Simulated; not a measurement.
## Run report: H₂, geometry relaxation

The run: geometry relaxation of H₂. Method and program: RKS PBE0-D4/def2-TZVP.

Figures and captions count atoms from 1; the log counts them from 0 in places.

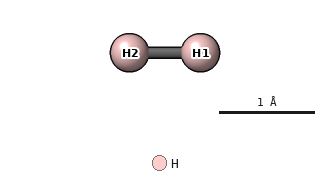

Fig. 1: The starting structure (ball-and-stick view, seen on its broad side; atoms are numbered from 1 in the order of the input).

Results in brief:

```json
{"quantity": "outcome", "value": "converged"}
{"quantity": "total energy", "value": "−31.7903 eV"}
{"quantity": "mean-field energy", "value": "−31.7887 eV"}
{"quantity": "dispersion energy", "value": "−0.0016 eV"}
{"quantity": "SCF solution under orbital rotations", "value": "stable"}
{"quantity": "largest force (length of the vector) at the end", "value": "under 0.001 eV/Å"}
{"quantity": "dipole moment", "value": "0.00 D"}
{"quantity": "hardware", "value": "8 threads of Intel Xeon, 31 GiB of memory available, shared host"}
{"quantity": "peak memory", "value": "0.5 GiB"}
```

Input:
```yaml
crystal:
  periodic: [false, false, false]
  atoms:
    - {symbol: H, position_ang: [1.550783, -1.609049, 1.020512]}
    - {symbol: H, position_ang: [2.094973, -1.243576, 0.663296]}
basis:
  gaussian: {orbitals: def2-TZVP}
hamiltonian: {xc: pbe0, dispersion: d4}
relax: {f_tol: 0.005, max_steps: 200}
```

Run as:
```bash
dft run in.yaml --threads 8 --pin off --events-out ev --progress --plain --max-ram 19148MiB
```

Log:
```
Functional definition: PBE0
  name "PBE0"
  cite "Adamo & Barone, J. Chem. Phys. 110, 6158 (1999) doi:10.1063/1.478522"
  cite "Perdew, Burke & Ernzerhof, Phys. Rev. Lett. 77, 3865 (1996) doi:10.1103/PhysRevLett.77.3865"
  parent pbe
  parameter a = 0.25
  parameter kappa = 0.804
  parameter beta = 0.06672455060314922
  exchange = (1 - a)*pbe_x(kappa = kappa, mu = beta*pi^2/3) + a*exact_x
  correlation = pbe_c(beta = beta)
88 factors; their error is unknown
mean field evaluation 1: about -31.7044 eV, gradient 5.1e0 eV
mean field evaluation 2: about -31.7888 eV, gradient 7.4e-1 eV
mean field evaluation 4: about -31.7886 eV, gradient 6.0e-2 eV
mean field evaluation 8: about -31.7886 eV, gradient 1.7e-5 eV
mean field -31.78864944 eV, -1.1682113199 hartree, gradient 1.7e-5 eV, S^2 0.000000; 0 other end points of the search recorded, 0 dependent functions left out
the calculation of the forces begins
reference -31.78866531 eV, -1.1682119029 hartree; 1, 1 occupied and 11, 11 virtual orbitals, 88 factors
relax step   1: F+E_penalty+E_count = -31.79025612 eV  Δ(F+E_penalty+E_count) = +0.000e0 eV  max|allowed force component| = 1.103e-2 eV/Å  Δτ_max = 0.0000 Å  (15 SCF iters, accepted)
these checks for a lower state are left out or cut short: starts, cluster_reference, orbital_swaps, neighbouring_geometries, increment
88 factors; their error is unknown
mean field -31.78865275 eV, -1.1682114416 hartree, gradient 1.7e-5 eV, S^2 0.000000; 0 other end points of the search recorded, 0 dependent functions left out
the calculation of the forces begins
reference -31.78866862 eV, -1.1682120245 hartree; 1, 1 occupied and 11, 11 virtual orbitals, 88 factors
relax step   2: F+E_penalty+E_count = -31.79025930 eV  Δ(F+E_penalty+E_count) = -3.175e-6 eV  max|allowed force component| = 2.840e-4 eV/Å  Δτ_max = 0.0002 Å  (11 SCF iters, accepted)
88 factors; their error is unknown
mean field evaluation 16: about -31.7887 eV, gradient 1.7e-5 eV
mean field -31.78865275 eV, -1.1682114416 hartree, gradient 1.7e-5 eV, S^2 0.000000; 1 other end points of the search recorded, 0 dependent functions left out
the calculation of the forces begins
reference -31.78866862 eV, -1.1682120245 hartree; 1, 1 occupied and 11, 11 virtual orbitals, 88 factors
Total energy: -31.79027516 eV, -1.1682710639 hartree
Atom 0 at     1.550932    -1.608949     1.020414 Å, force     0.000285     0.000191    -0.000187 eV/Å
Atom 1 at     2.094824    -1.243676     0.663394 Å, force    -0.000285    -0.000191     0.000187 eV/Å
Dipole moment:    -0.000000    -0.000000     0.000000 e Å
```

Trajectory as extended XYZ (Å, eV, eV/Å), 2 frames, from step=1 to step=2:
```
2
Properties=species:S:1:pos:R:3:forces:R:3 step=1 energy=-31.79026
H     1.5508   -1.6090    1.0205    0.0110   0.0074  -0.0072
H     2.0950   -1.2436    0.6633   -0.0110  -0.0074   0.0072
2
Properties=species:S:1:pos:R:3:forces:R:3 step=2 energy=-31.79026
H     1.5509   -1.6089    1.0204    0.0003   0.0002  -0.0002
H     2.0948   -1.2437    0.6634   -0.0003  -0.0002   0.0002
```

The PBE0-D4/def2-TZVP relaxation behind this (2 atoms in its input) took 0.1 s (wall time) on 8 threads of Intel Xeon 6975P-C. The machine was shared with other jobs. The program was a development build.
